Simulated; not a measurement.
## Run report: SiNH₅O₃, geometry relaxation

The run: geometry relaxation of SiNH₅O₃. Method and program: RKS PBE0-D4/def2-SVP.

The input holds or restrains some coordinates. Figures and captions count atoms from 1; the log counts them from 0 in places.

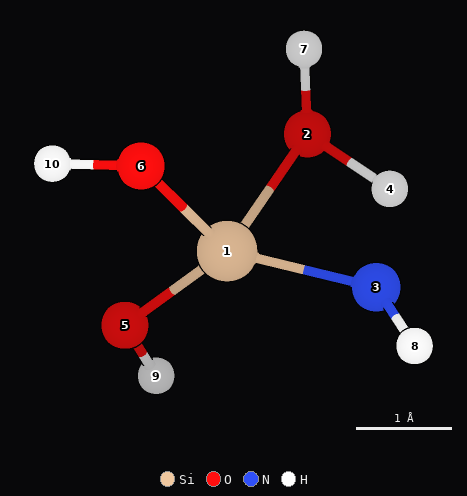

Figure 1. The structure as given in the input (ball-and-stick view, seen at a tilt; atoms are numbered from 1 in the order of the input). Bond lengths as drawn: H–N 1.00 Å, H–O 0.95 to 1.18 Å, N–Si 1.65 Å and O–Si 1.62 to 1.93 Å.

**Input**
```yaml
crystal:
  periodic: [false, false, false]
  atoms:
    - {symbol: Si, position_ang: [-0.347900, -0.157100, 0.154600]}
    - {symbol: O, position_ang: [1.285700, 0.759000, -0.326800]}
    - {symbol: N, position_ang: [0.024300, -0.919900, -1.260300]}
    - {symbol: H, position_ang: [1.117700, -0.054100, -1.162500]}
    - {symbol: O, position_ang: [-1.435000, 1.036300, 0.385000]}
    - {symbol: O, position_ang: [-0.095400, -0.746400, 1.644100]}
    - {symbol: H, position_ang: [2.025400, 0.519100, 0.231100]}
    - {symbol: H, position_ang: [-0.413600, -1.718000, -1.685500]}
    - {symbol: H, position_ang: [-1.667400, 1.575000, -0.364800]}
    - {symbol: H, position_ang: [-0.493900, -0.293800, 2.385100]}
basis:
  gaussian: {orbitals: def2-SVP}
hamiltonian: {xc: pbe0, dispersion: d4}
relax: {f_tol: 0.04, max_steps: 150, escape_saddle: false, constraints: [{distance: [1, 3]}, {distance: [0, 1]}, {distance: [2, 3]}]}
```

Launched with:
```bash
dft run in.yaml --threads 4 --pin off --events-out ev --progress --plain --max-ram 9574MiB
```

**What the program printed**
```
Functional definition: PBE0
  name "PBE0"
  cite "Adamo & Barone, J. Chem. Phys. 110, 6158 (1999) doi:10.1063/1.478522"
  cite "Perdew, Burke & Ernzerhof, Phys. Rev. Lett. 77, 3865 (1996) doi:10.1103/PhysRevLett.77.3865"
  parent pbe
  parameter a = 0.25
  parameter kappa = 0.804
  parameter beta = 0.06672455060314922
  exchange = (1 - a)*pbe_x(kappa = kappa, mu = beta*pi^2/3) + a*exact_x
  correlation = pbe_c(beta = beta)
1024 factors; integrals over basis functions are off by at most 3.7e-4 eV
mean field evaluation 1: about -15559.3338 eV, gradient 8.5e1 eV
mean field evaluation 2: about -15547.8274 eV, gradient 1.1e2 eV
mean field evaluation 4: about -15572.2777 eV, gradient 5.4e0 eV
mean field evaluation 8: about -15572.3418 eV, gradient 8.8e-2 eV
mean field -15572.34176833 eV, -572.2730046737 hartree, gradient 4.1e-5 eV, S^2 0.000000; 0 other end points of the search recorded, 0 dependent functions left out
the calculation of the forces begins
reference -15572.34179199 eV, -572.2730055433 hartree; 25, 25 occupied and 74, 74 virtual orbitals, 1024 factors
relax step   1: F+E_penalty+E_count = -15572.50797101 eV  Δ(F+E_penalty+E_count) = +0.000e0 eV  max|allowed force component| = 1.054e0 eV/Å  Δτ_max = 0.0000 Å  (25 SCF iters, accepted)
  distance O 1 - H 3 held at 1.178028 Å   reaction = -3.0757e-1 eV/Å
  distance Si 0 - O 1 held at 1.933813 Å   reaction = +1.3838e0 eV/Å
  distance N 2 - H 3 held at 1.398105 Å   reaction = +4.2092e-1 eV/Å
these checks for a lower state are left out or cut short: starts, cluster_reference, orbital_swaps, neighbouring_geometries, increment
1024 factors; integrals over basis functions are off by at most 3.7e-4 eV
mean field evaluation 16: about -15572.3523 eV, gradient 4.2e0 eV
mean field -15572.40034011 eV, -572.2751571470 hartree, gradient 4.8e-5 eV, S^2 0.000000; 0 other end points of the search recorded, 0 dependent functions left out
the calculation of the forces begins
reference -15572.40036362 eV, -572.2751580108 hartree; 25, 25 occupied and 74, 74 virtual orbitals, 1024 factors
relax step   2: F+E_penalty+E_count = -15572.56310795 eV  Δ(F+E_penalty+E_count) = -5.514e-2 eV  max|allowed force component| = 5.994e-1 eV/Å  Δτ_max = 0.0442 Å  (25 SCF iters, accepted)
  distance O 1 - H 3 held at 1.178028 Å   reaction = -4.2316e-1 eV/Å
  distance Si 0 - O 1 held at 1.933813 Å   reaction = +1.1447e0 eV/Å
  distance N 2 - H 3 held at 1.398105 Å   reaction = +4.8974e-1 eV/Å
these checks for a lower state are left out or cut short: starts, cluster_reference, orbital_swaps, neighbouring_geometries, increment
1024 factors; integrals over basis functions are off by at most 3.8e-4 eV
mean field -15572.41421167 eV, -572.2756669175 hartree, gradient 4.5e-5 eV, S^2 0.000000; 0 other end points of the search recorded, 0 dependent functions left out
the calculation of the forces begins
reference -15572.41423515 eV, -572.2756677803 hartree; 25, 25 occupied and 74, 74 virtual orbitals, 1024 factors
relax step   3: F+E_penalty+E_count = -15572.57690844 eV  Δ(F+E_penalty+E_count) = -1.380e-2 eV  max|allowed force component| = 2.804e-1 eV/Å  Δτ_max = 0.0299 Å  (25 SCF iters, accepted)
  distance O 1 - H 3 held at 1.178028 Å   reaction = -4.8100e-1 eV/Å
  distance Si 0 - O 1 held at 1.933813 Å   reaction = +1.0147e0 eV/Å
  distance N 2 - H 3 held at 1.398105 Å   reaction = +4.8081e-1 eV/Å
these checks for a lower state are left out or cut short: starts, cluster_reference, orbital_swaps, neighbouring_geometries, increment
1024 factors; integrals over basis functions are off by at most 3.8e-4 eV
mean field -15572.42112243 eV, -572.2759208832 hartree, gradient 5.2e-5 eV, S^2 0.000000; 0 other end points of the search recorded, 0 dependent functions left out
the calculation of the forces begins
reference -15572.42114571 eV, -572.2759217388 hartree; 25, 25 occupied and 74, 74 virtual orbitals, 1024 factors
relax step   4: F+E_penalty+E_count = -15572.58380764 eV  Δ(F+E_penalty+E_count) = -6.899e-3 eV  max|allowed force component| = 3.574e-1 eV/Å  Δτ_max = 0.0649 Å  (25 SCF iters, accepted)
  distance O 1 - H 3 held at 1.178028 Å   reaction = -4.7792e-1 eV/Å
  distance Si 0 - O 1 held at 1.933813 Å   reaction = +1.1272e0 eV/Å
  distance N 2 - H 3 held at 1.398105 Å   reaction = +6.5419e-1 eV/Å
these checks for a lower state are left out or cut short: starts, cluster_reference, orbital_swaps, neighbouring_geometries, increment
1024 factors; integrals over basis functions are off by at most 3.8e-4 eV
mean field evaluation 32: about -15572.4210 eV, gradient 7.3e-3 eV
mean field -15572.42847379 eV, -572.2761910406 hartree, gradient 4.5e-5 eV, S^2 0.000000; 0 other end points of the search recorded, 0 dependent functions left out
the calculation of the forces begins
reference -15572.42849711 eV, -572.2761918978 hartree; 25, 25 occupied and 74, 74 virtual orbitals, 1024 factors
relax step   5: F+E_penalty+E_count = -15572.59107929 eV  Δ(F+E_penalty+E_count) = -7.272e-3 eV  max|allowed force component| = 7.338e-2 eV/Å  Δτ_max = 0.0277 Å  (25 SCF iters, accepted)
  distance O 1 - H 3 held at 1.178028 Å   reaction = -4.9877e-1 eV/Å
  distance Si 0 - O 1 held at 1.933813 Å   reaction = +1.0269e0 eV/Å
  distance N 2 - H 3 held at 1.398105 Å   reaction = +5.1783e-1 eV/Å
these checks for a lower state are left out or cut short: starts, cluster_reference, orbital_swaps, neighbouring_geometries, increment
1024 factors; integrals over basis functions are off by at most 3.8e-4 eV
mean field -15572.42751748 eV, -572.2761558968 hartree, gradient 4.1e-5 eV, S^2 0.000000; 0 other end points of the search recorded, 0 dependent functions left out
the calculation of the forces begins
reference -15572.42754084 eV, -572.2761567555 hartree; 25, 25 occupied and 74, 74 virtual orbitals, 1024 factors
relax step   6: F+E_penalty+E_count = -15572.59015631 eV  Δ(F+E_penalty+E_count) = +9.230e-4 eV  max|allowed force component| = 2.138e-1 eV/Å  Δτ_max = 0.0448 Å  (25 SCF iters, rejected (line search))
  distance O 1 - H 3 held at 1.178028 Å   reaction = -4.9935e-1 eV/Å
  distance Si 0 - O 1 held at 1.933813 Å   reaction = +1.0542e0 eV/Å
  distance N 2 - H 3 held at 1.398105 Å   reaction = +5.8745e-1 eV/Å
these checks for a lower state are left out or cut short: starts, cluster_reference, orbital_swaps, neighbouring_geometries, increment
1024 factors; integrals over basis functions are off by at most 3.8e-4 eV
mean field -15572.42960075 eV, -572.2762324556 hartree, gradient 4.7e-5 eV, S^2 0.000000; 0 other end points of the search recorded, 0 dependent functions left out
the calculation of the forces begins
reference -15572.42962411 eV, -572.2762333141 hartree; 25, 25 occupied and 74, 74 virtual orbitals, 1024 factors
relax step   7: F+E_penalty+E_count = -15572.59219532 eV  Δ(F+E_penalty+E_count) = -1.116e-3 eV  max|allowed force component| = 4.120e-2 eV/Å  Δτ_max = 0.0169 Å  (24 SCF iters, accepted)
  distance O 1 - H 3 held at 1.178028 Å   reaction = -5.0421e-1 eV/Å
  distance Si 0 - O 1 held at 1.933813 Å   reaction = +1.0183e0 eV/Å
  distance N 2 - H 3 held at 1.398105 Å   reaction = +5.5486e-1 eV/Å
these checks for a lower state are left out or cut short: starts, cluster_reference, orbital_swaps, neighbouring_geometries, increment
1024 factors; integrals over basis functions are off by at most 3.8e-4 eV
mean field -15572.42989478 eV, -572.2762432611 hartree, gradient 4.5e-5 eV, S^2 0.000000; 0 other end points of the search recorded, 0 dependent functions left out
the calculation of the forces begins
reference -15572.42991816 eV, -572.2762441202 hartree; 25, 25 occupied and 74, 74 virtual orbitals, 1024 factors
relax step   8: F+E_penalty+E_count = -15572.59247607 eV  Δ(F+E_penalty+E_count) = -2.807e-4 eV  max|allowed force component| = 1.245e-2 eV/Å  Δτ_max = 0.0177 Å  (25 SCF iters, accepted)
  distance O 1 - H 3 held at 1.178028 Å   reaction = -4.9977e-1 eV/Å
  distance Si 0 - O 1 held at 1.933813 Å   reaction = +1.0243e0 eV/Å
  distance N 2 - H 3 held at 1.398105 Å   reaction = +5.6958e-1 eV/Å
1024 factors; integrals over basis functions are off by at most 3.8e-4 eV
mean field evaluation 64: about -15572.4299 eV, gradient 5.9e-4 eV
```

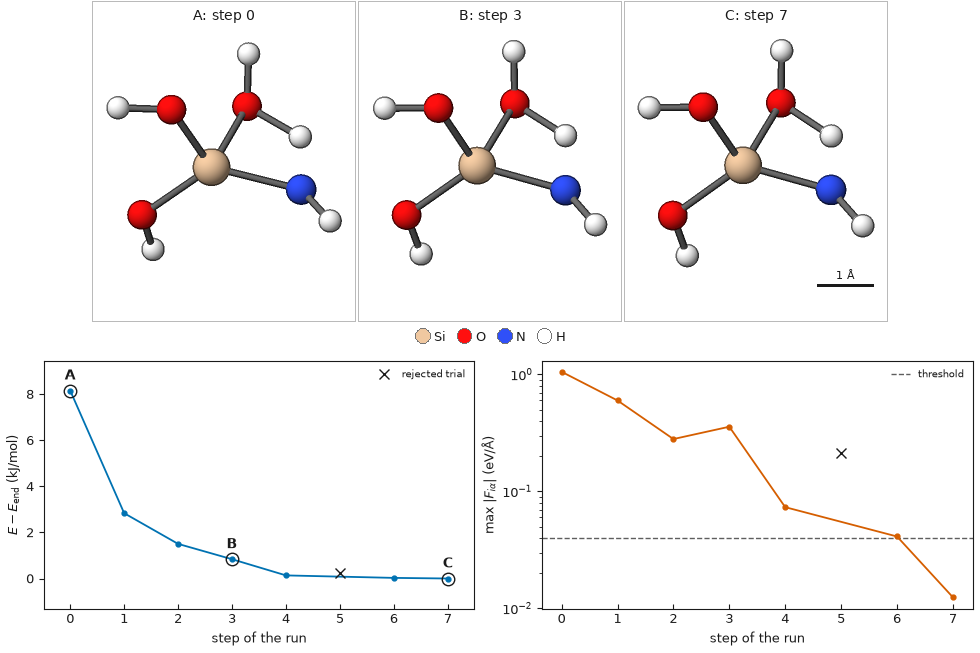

Figure 2. Frames of the restrained relaxation (ball-and-stick view, seen at a tilt) above the curves, on which the letters mark them (the first geometry is step 0 here and step 1 in the log).

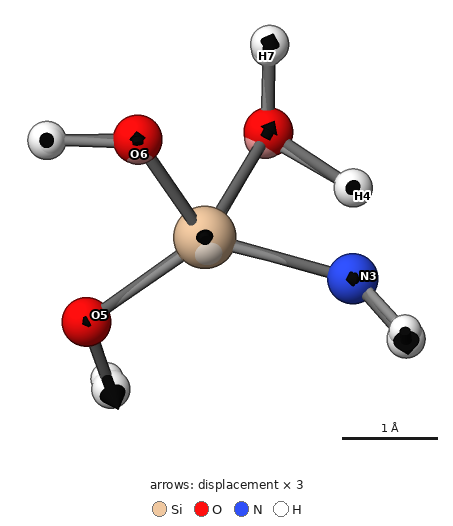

Figure 3. Start (faint) and end (solid) with the displacements as black arrows, magnified 3 times (ball-and-stick view, seen at a tilt). The two geometries are laid on each other by the best rigid fit. The atom that moves furthest after the best rigid fit is H9 (0.16 Å). Largest moves by element: H 0.16 Å, O 0.07 Å, Si 0.06 Å, N 0.04 Å. Among the contacts that change: Si1–O6 1.622 → 1.646 Å, Si1–O5 1.631 → 1.651 Å, Si1–N3 1.650 → 1.632 Å, O5–H9 0.952 → 0.962 Å. Among the angles that change: Si1–N3–H8 129.2° → 137.0°, O2–Si1–O5 104.6° → 108.6°, Si1–O5–H9 117.7° → 114.6°. After 7 geometry steps the energy has fallen by 8.15 kJ/mol. The largest force component goes from 1.1 to 0.012 eV/Å. The line search rejected the trial step at point 5 (counted from 0) and went back. (Atoms are counted from 1 in the order of the input.)

```
mean field -15572.42989478 eV, -572.2762432611 hartree, gradient 4.5e-5 eV, S^2 0.000000; 1 other end points of the search recorded, 0 dependent functions left out
the calculation of the forces begins
reference -15572.42991816 eV, -572.2762441202 hartree; 25, 25 occupied and 74, 74 virtual orbitals, 1024 factors
Total energy: -15572.59249945 eV, -572.2822188724 hartree
Atom 0 at    -0.309543    -0.114575     0.159514 Å, force     0.875069     0.458330    -0.258237 eV/Å
Atom 1 at     1.354043     0.745707    -0.322183 Å, force    -0.781687    -0.104287     0.595342 eV/Å
Atom 2 at    -0.004137    -0.919964    -1.226821 Å, force     0.450376     0.341464     0.030141 eV/Å
Atom 3 at     1.111131    -0.083223    -1.123194 Å, force    -0.556959    -0.700206    -0.375254 eV/Å
Atom 4 at    -1.456064     1.049123     0.395393 Å, force     0.001225    -0.000538    -0.008318 eV/Å
Atom 5 at    -0.054370    -0.730760     1.664594 Å, force     0.004553    -0.002440     0.012447 eV/Å
Atom 6 at     2.072172     0.471254     0.263570 Å, force     0.002220     0.002265    -0.002112 eV/Å
Atom 7 at    -0.452304    -1.634561    -1.777779 Å, force     0.003933     0.006210     0.002554 eV/Å
Atom 8 at    -1.774975     1.466435    -0.411059 Å, force     0.000927    -0.001573     0.005154 eV/Å
Atom 9 at    -0.486052    -0.249337     2.377965 Å, force     0.000343     0.000775    -0.001717 eV/Å
Dipole moment:    -0.053317     0.173704     0.132099 e Å
```

**Trajectory as extended XYZ (Å, eV, eV/Å), 8 frames, from step=1 to step=8**
```
10
Properties=species:S:1:pos:R:3:forces:R:3 step=1 energy=-15572.50797
Si   -0.3479   -0.1571    0.1546    1.6932   0.6730  -1.3987
O     1.2857    0.7590   -0.3268   -0.7238   0.1190   0.1282
N     0.0243   -0.9199   -1.2603   -0.0636   0.2333   0.4998
H     1.1177   -0.0541   -1.1625   -0.7213  -0.5406   0.0814
O    -1.4350    1.0363    0.3850   -0.4709   0.0898   0.5273
O    -0.0954   -0.7464    1.6441    0.2433  -0.7088   0.4184
H     2.0254    0.5191    0.2311    0.3503  -0.1004   0.3005
H    -0.4136   -1.7180   -1.6855   -0.0064  -0.1975  -0.3088
H    -1.6674    1.5750   -0.3648   -0.1205   0.2175  -0.4467
H    -0.4939   -0.2938    2.3851   -0.1803   0.2148   0.1985
10
Properties=species:S:1:pos:R:3:forces:R:3 step=2 energy=-15572.56311
Si   -0.3159   -0.1310    0.1493    0.9691   0.4608  -0.8842
O     1.3239    0.7742   -0.3319   -0.8117  -0.2232   0.4157
N     0.0089   -0.9203   -1.2580    0.1931   0.4398   0.5623
H     1.1084   -0.0665   -1.1285   -0.4416  -0.6436  -0.4142
O    -1.4439    1.0356    0.3812   -0.2565   0.2270   0.1806
O    -0.0955   -0.7576    1.6395    0.2025  -0.3442   0.3168
H     2.0638    0.5269    0.2349    0.0543  -0.0356   0.0710
H    -0.4445   -1.7142   -1.6877    0.1590   0.0468  -0.1402
H    -1.7044    1.5572   -0.3814    0.0029  -0.0294  -0.1082
H    -0.5010   -0.3042    2.3825   -0.0711   0.1016   0.0004
10
Properties=species:S:1:pos:R:3:forces:R:3 step=3 energy=-15572.57691
Si   -0.3123   -0.1209    0.1494    0.8065   0.4980  -0.4832
O     1.3360    0.7677   -0.3333   -0.7243  -0.1820   0.5536
N     0.0052   -0.9138   -1.2509    0.2616   0.3287   0.3214
H     1.1129   -0.0692   -1.1319   -0.4967  -0.6758  -0.3865
O    -1.4556    1.0422    0.3825   -0.0655   0.1127   0.0649
O    -0.0884   -0.7580    1.6455    0.1105  -0.1181   0.1082
H     2.0713    0.5096    0.2394   -0.0460   0.0053  -0.0111
H    -0.4415   -1.7029   -1.6966    0.1369   0.0752  -0.0976
H    -1.7303    1.5456   -0.3905    0.0479  -0.0969  -0.0043
H    -0.4974   -0.3002    2.3864   -0.0309   0.0530  -0.0654
10
Properties=species:S:1:pos:R:3:forces:R:3 step=4 energy=-15572.58381
Si   -0.3123   -0.1097    0.1537    1.0035   0.2504  -0.6417
O     1.3460    0.7574   -0.3341   -0.8824  -0.1332   0.5959
N    -0.0032   -0.9166   -1.2401    0.4185   0.6158   0.4013
H     1.1175   -0.0894   -1.1205   -0.5453  -0.6858  -0.4231
O    -1.4471    1.0569    0.4000    0.0280  -0.0888   0.2801
O    -0.0613   -0.7523    1.6440    0.0517  -0.0140   0.0832
H     2.0475    0.4998    0.2757    0.1238  -0.0276   0.0234
H    -0.4575   -1.6634   -1.7347   -0.0179  -0.1332  -0.1560
H    -1.7460    1.4836   -0.4014   -0.1448   0.1898  -0.2862
H    -0.4837   -0.2661    2.3574   -0.0352   0.0265   0.1232
10
Properties=species:S:1:pos:R:3:forces:R:3 step=5 energy=-15572.59108
Si   -0.3159   -0.1120    0.1527    0.9574   0.4000  -0.2130
O     1.3490    0.7492   -0.3230   -0.7448  -0.1217   0.5844
N    -0.0072   -0.9118   -1.2378    0.3734   0.3118   0.0703
H     1.1140   -0.0847   -1.1212   -0.5426  -0.6700  -0.3747
O    -1.4574    1.0538    0.3996   -0.0050   0.0067  -0.0595
O    -0.0554   -0.7418    1.6533   -0.0482   0.0580   0.0053
H     2.0657    0.4802    0.2684   -0.0404   0.0087  -0.0283
H    -0.4466   -1.6586   -1.7539    0.0396   0.0408  -0.0182
H    -1.7647    1.4826   -0.4063   -0.0046  -0.0084   0.0382
H    -0.4816   -0.2565    2.3683    0.0151  -0.0259  -0.0044
10
Properties=species:S:1:pos:R:3:forces:R:3 step=6 energy=-15572.59016 accepted=F
Si   -0.3093   -0.1112    0.1620    0.9759   0.3720  -0.3698
O     1.3480    0.7539   -0.3326   -0.7379  -0.1344   0.6209
N    -0.0074   -0.9195   -1.2263    0.4382   0.3982   0.1107
H     1.1084   -0.0830   -1.1264   -0.5716  -0.6905  -0.3791
O    -1.4509    1.0542    0.4007   -0.0324   0.0239   0.0005
O    -0.0434   -0.7271    1.6655    0.0732  -0.1085  -0.1774
H     2.0719    0.4854    0.2498   -0.0258   0.0191  -0.0115
H    -0.4451   -1.6564   -1.7553   -0.0039  -0.0042  -0.0153
H    -1.7533    1.4850   -0.4052   -0.0185  -0.0032   0.0072
H    -0.5189   -0.2813    2.3678   -0.0972   0.1275   0.2138
10
Properties=species:S:1:pos:R:3:forces:R:3 step=7 energy=-15572.59219
Si   -0.3092   -0.1125    0.1585    0.8835   0.4435  -0.2228
O     1.3531    0.7481   -0.3272   -0.7650  -0.1149   0.6121
N    -0.0082   -0.9139   -1.2312    0.4409   0.3029   0.0233
H     1.1130   -0.0856   -1.1242   -0.5749  -0.6831  -0.3799
O    -1.4544    1.0517    0.3995    0.0007   0.0080  -0.0412
O    -0.0524   -0.7328    1.6636   -0.0127   0.0241  -0.0324
H     2.0713    0.4773    0.2603   -0.0010   0.0082  -0.0030
H    -0.4475   -1.6468   -1.7659    0.0156   0.0251   0.0074
H    -1.7687    1.4733   -0.4073    0.0033  -0.0132   0.0327
H    -0.4971   -0.2586    2.3739    0.0096  -0.0005   0.0038
10
Properties=species:S:1:pos:R:3:forces:R:3 step=8 energy=-15572.59248
Si   -0.3095   -0.1146    0.1595    0.8751   0.4583  -0.2582
O     1.3540    0.7457   -0.3222   -0.7817  -0.1043   0.5953
N    -0.0041   -0.9200   -1.2268    0.4504   0.3415   0.0301
H     1.1111   -0.0832   -1.1232   -0.5570  -0.7002  -0.3753
O    -1.4561    1.0491    0.3954    0.0012  -0.0005  -0.0083
O    -0.0544   -0.7308    1.6646    0.0046  -0.0024   0.0124
H     2.0722    0.4713    0.2636    0.0022   0.0023  -0.0021
H    -0.4523   -1.6346   -1.7778    0.0039   0.0062   0.0026
H    -1.7750    1.4664   -0.4111    0.0009  -0.0016   0.0052
H    -0.4861   -0.2493    2.3780    0.0003   0.0008  -0.0017
```

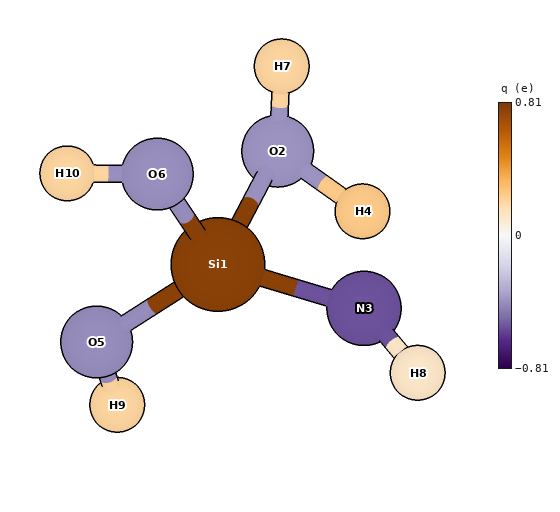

Figure 4. Mulliken charges, as the colour of each atom (ball-and-stick view, seen at a tilt; atoms are numbered from 1 in the order of the input). By element: Si +0.77, O −0.41 to −0.39, N −0.55 and H +0.12 to +0.25 e.

**Summary**

| quantity | value |
| --- | --- |
| outcome | converged under the restraints of the input |
| total energy | −15572.5925 eV |
| mean-field energy | −15572.4299 eV |
| dispersion energy | −0.1626 eV |
| SCF solution under orbital rotations | stable |
| largest force (length of the vector) at the end, held atoms and coordinates included | 1.021 eV/Å |
| dipole moment | 1.08 D |
| hardware | 4 threads of AMD EPYC, 180 GiB of memory available, shared host |
| wall time | 31 s (CPU time 85 s) |
| peak memory | 0.22 GiB |
